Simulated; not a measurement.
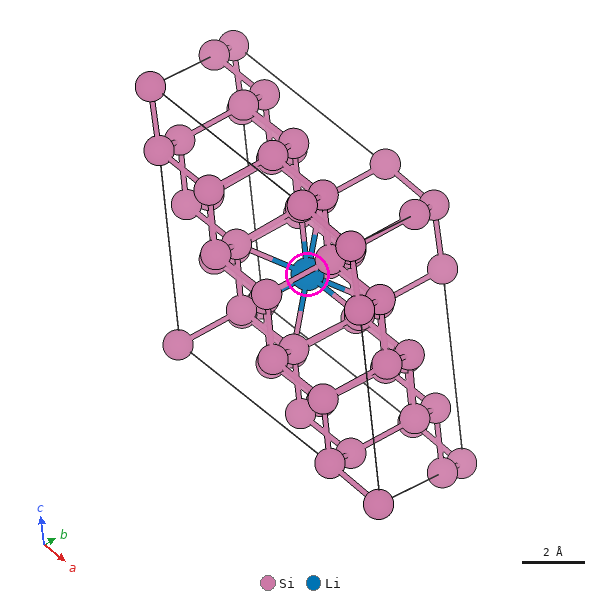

Crystal structure, ball-and-stick style, seen slightly off an axis. The supercell is drawn as a box. The host is Si, in a cell of 32 sites, and the cell is neutral. A ring marks the defect's site.

Question: Where does the cell differ from the host, and how?

Answer: An interstitial lithium atom. It is bonded to ten Si at about 2.4 to 2.7 Å.

Method used: unnamed code, DFT PBE, scalar-relativistic, plane waves, PAW. It ran with wavefunction cutoff 420 eV, k-points on a 2×2×2 grid, Gaussian smearing of 0.01 eV, collinear spins.

Question: Is the defect magnetic?

Answer: Yes, a net moment of 0.5 μB per cell in this solution, though bands are partly filled on the k-mesh, so it needn't be a moment of the defect.

The atoms were relaxed in the host's cell with the program, DFT PBE, scalar-relativistic, plane waves, PAW.

Cost: the PBE relaxation behind this (33 atoms in its input) took 1.7 min (wall time) on 4 threads of Intel Xeon Platinum 8259CL (Skylake/Cascade Lake), with a peak memory of 1.7 GiB. The machine was shared, so the time is rough. The program was a development build.
